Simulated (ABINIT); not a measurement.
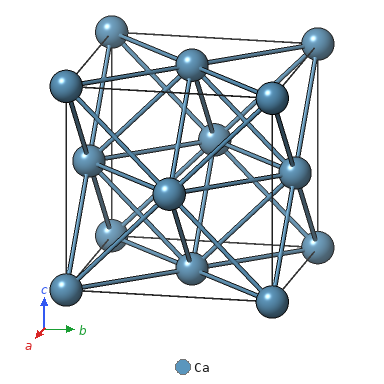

System: Ca, space group Fm-3m (No. 225). The picture shows the conventional cell.

Input file:
```
# Datasets: one volume each
ndtset 7
scalecart1 3*0.9795861087
scalecart2 3*0.9864848297
scalecart3 3*0.9932883884
scalecart4 3*1.0000000000
scalecart5 3*1.0066227096
scalecart6 3*1.0131594038
scalecart7 3*1.0196128224

# Pseudopotentials
pp_dirpath "./"
pseudos "Ca.GGA_PBE-JTH.xml"

# Structure
acell 3*1.0 Angstrom
rprim
     0.0000000000     2.7942000000     2.7942000000
     2.7942000000     0.0000000000     2.7942000000
     2.7942000000     2.7942000000     0.0000000000
ntypat 1
znucl 20
natom 1
typat 1
xred
     0.0000000000     0.0000000000     0.0000000000

# Plane-wave basis
ecut 23.0
pawecutdg 45.0

# k points
kptopt 1
ngkpt 6 6 6
nshiftk 1
shiftk 0.0 0.0 0.0

# Exchange and correlation
ixc -497498
usekden 1
pawxcdev 0

# Bands and occupations
nband 9
occopt 3
tsmear 0.00183747

# SCF cycle
nstep 100
tolvrs 1.0e-7

# Output
iomode 3
prtwf 0
prtden 0
prteig 0
prtebands 0
enunit 2
```

Command:
```bash
mpirun --bind-to none -np 4 abinit run.abi > log 2>&1
```

Computed with ABINIT 10.8.3: plane-wave DFT, no spin polarisation; energies at scaled volumes of the given cell, shape and fractions fixed, counted from the fit's minimum, third-order Birch-Murnaghan fit. Level: r2SCAN.

- k mesh: 6×6×6
- occupations: Fermi–Dirac
- smearing width: 0.05 eV
- potentials: JTH PAW PBE v2.0
- wave cutoff: 625.9 eV
- program settings: ecut fine grid 1224.51 eV

What does the calculation give for the energy and pressure against volume? The volume takes the values 41.01, 41.89, 42.76, 43.63, 44.50, 45.38, 46.25 Å³/atom.

A third-order Birch–Murnaghan fit gives V0 = 42.86 Å³/atom, B0 = 17.4 GPa and B′ = 3.5. The energy is 4.62 meV/atom at volume 41.01 Å³/atom and 12.95 meV/atom at 46.25 Å³/atom; the lowest computed point is at volume 42.76 Å³/atom (0.01 meV/atom). The pressure falls from 0.81 GPa at volume 41.01 Å³/atom to −1.17 GPa at 46.25 Å³/atom, and changes sign near 42.86 Å³/atom.

```tsv
volume (Å³/atom)	energy (meV/atom)	pressure (GPa)
41.01	4.62	0.81
41.89	1.25	0.41
42.76	0.01	0.04
43.63	0.72	-0.31
44.50	3.23	-0.62
45.38	7.35	-0.90
46.25	12.95	-1.17
```

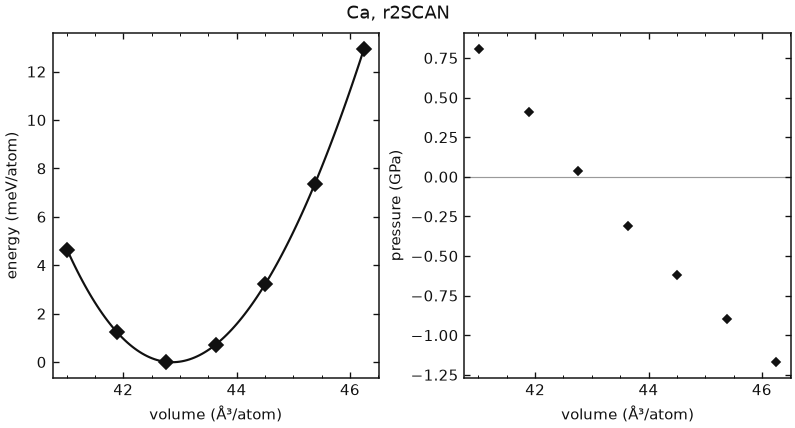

Caveats: pressures at fixed basis lie under the slope of the energies.

Cost: the r2SCAN equation of state behind this took 64 s of wall time on 4 MPI ranks of Arm Neoverse V2. The host was shared, so the time is rough.
